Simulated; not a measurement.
# The crystal structure of CdCl₂

CdCl₂ in the trigonal space group P3̄m1; a = 3.764 Å and c = 5.660 Å. Cell and atoms were relaxed with LDA.

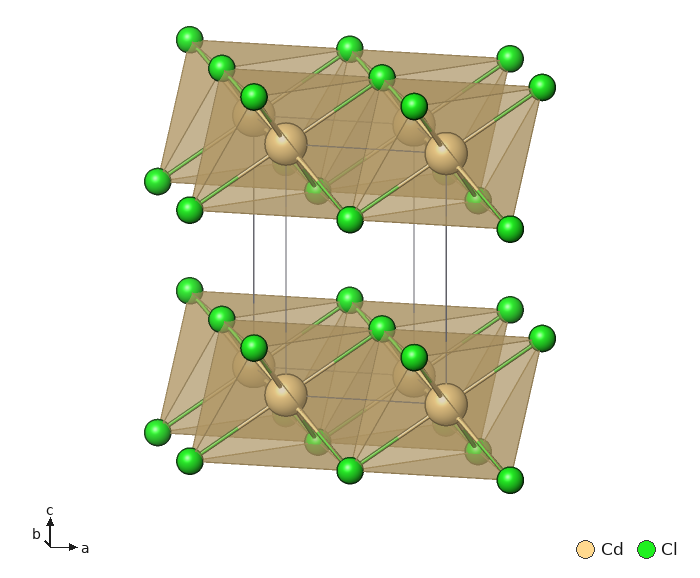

The Cd atoms sit inside the shaded polyhedra. The frame is the conventional cell. Atoms beyond the cell are drawn where they complete the neighbours of those inside.

Around each Cd lie six Cl, at the corners of an octahedron, 2.60 Å away. The CdCl₆ octahedra share edges with one another. Each Cl is bound to three Cd. The bonds drawn link the atoms into layers; none run from one layer to the next.

With 1 formula unit in a cell of 69.5 Å³ the density is 4.38 g/cm³. CdCl₂ normally takes another structure (R3̄m).

Run time: 1.7 min on 2 threads of Arm Neoverse N1, shared host (cell relaxation, LDA, CdCl2, 3 atoms, k-mesh 8×8×4, cutoff 420 eV).
